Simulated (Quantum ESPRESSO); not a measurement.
# The band structure of SnTe

SnTe in the cubic space group Fm3̄m, with a = 6.302 Å. The plot shows bands taken from a PBE calculation by Quantum ESPRESSO (a plane-wave cutoff of 1197 eV). Dots are the computed points. Zero is the top of the valence band.

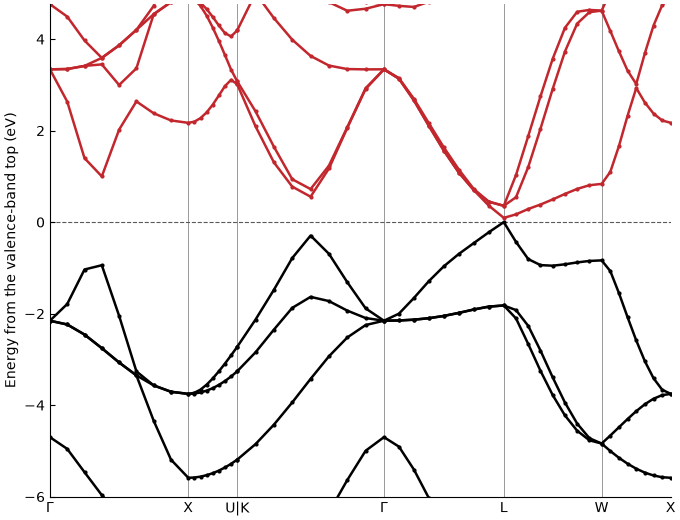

**Where on the path does the valence band peak?** At L.

**Where does the lowest empty state lie?** At L.

**Is the gap on this path direct, and how large is it?** Direct, 0.09 eV.

The run leaves out spin–orbit coupling, which for Te and Sn splits and shifts bands noticeably.

Wall times in the study that this comes from, which may hold more runs than are used here (Quantum ESPRESSO's pw.x, PBE, SnTe, 2 atoms, cutoff 88 Ry), all on 4 MPI ranks of Arm Neoverse V2, shared host:

| run | k-mesh | wall time |
| --- | --- | --- |
| SCF | 6×6×6 | 13 s |
| bands at fixed density | – | 8.4 s |

Each time is that of one step. Some steps read the files of earlier runs, which need not all be listed here.

[This study's Quantum ESPRESSO runs used version 7.5.]
